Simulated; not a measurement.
# How the atoms sit in AgCl

AgCl, cubic, space group Pm3̄m (No. 221), a = 3.277 Å. The picture shows the structure after relaxing cell and atoms with LDA.

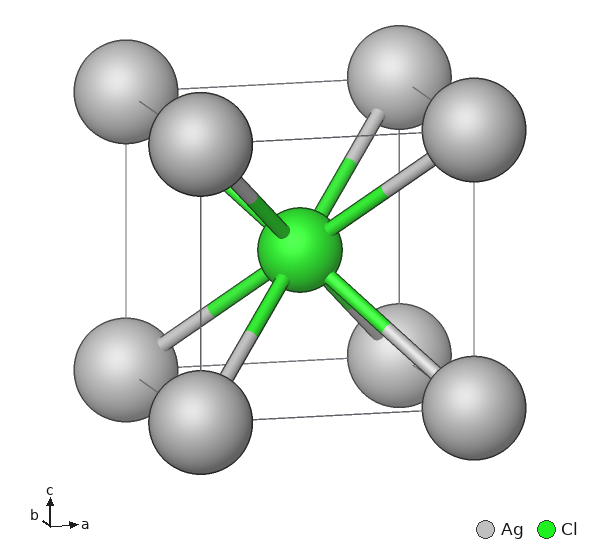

An atom on a face belongs half to this cell, one on an edge a quarter and one at a corner an eighth, since the neighbouring cells share it. That gives:

| element | place | drawn | share of each | atoms |
| --- | --- | --- | --- | --- |
| Ag | at a corner | 8 | 1/8 | 1 |
| Cl | inside | 1 | 1 | 1 |

So the cell holds 1 Ag and 1 Cl, which is one formula unit of AgCl.

Its volume is 35.19 Å³ and the atoms in it weigh 143.32 u, so the density is 143.32 × 1.6605 / 35.19 = 6.76 g/cm³.

AgCl normally takes another structure (Fm3̄m).

Run time: 2.9 s on 2 threads of Arm Neoverse V2, shared host (cell relaxation, LDA, AgCl, 2 atoms, k-mesh 12×12×12, cutoff 420 eV).
